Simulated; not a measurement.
# 1T-SnSe₂ monolayer stretched by 2 %: density of states by element and shell

1T-SnSe₂ monolayer stretched by 2 %, a = 3.887 Å in the plane. A PBEsol calculation by the program (a plane-wave cutoff of 420 eV and 12 × 12 × 1 k-points). The curves are smoothed (Gaussian, σ = 0.13 eV). Zero is the top of the valence band.

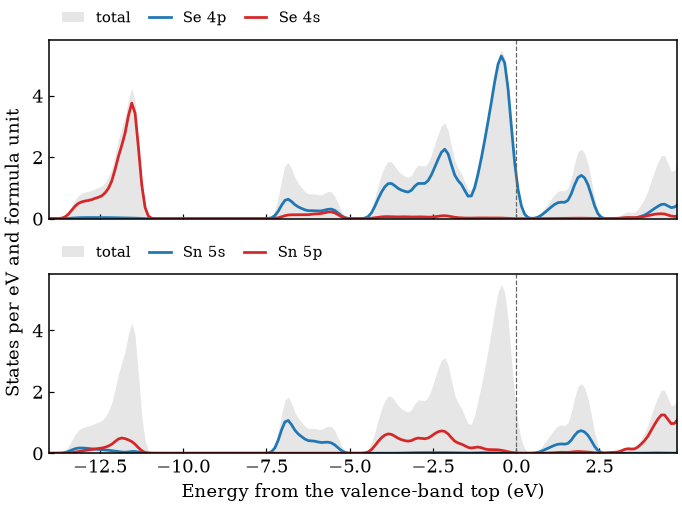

## Questions

1. What are the lowest empty states made of?
2. What are the highest filled states made of?
3. Where in the plot is the highest peak of filled states, and what makes it?
4. Which shell gives the states between −13.4 and −11.2 eV, and how many electrons per formula unit do they hold?

## Answers

1. Mainly Se 4p (61 %) with Sn 5s (33 %), counted over 1.5 eV from the edge.
2. Nearly all Se 4p (96 %), counted over the uppermost 1 eV.
3. Near −0.4 eV; almost purely Se 4p (96 %).
4. Mainly Se 4s (80 %) with Sn 5p (12 %); 4 electrons.

PBEsol as a rule gives too small a gap. The run has no spin–orbit coupling, which matters for Se and Sn.

Measured cost: 6.3 s on 4 threads of Arm Neoverse V1, shared host (SCF, states at listed k-points and DOS, PBEsol, SnSe2, 3 atoms, k-mesh 12×12×1, cutoff 420 eV).
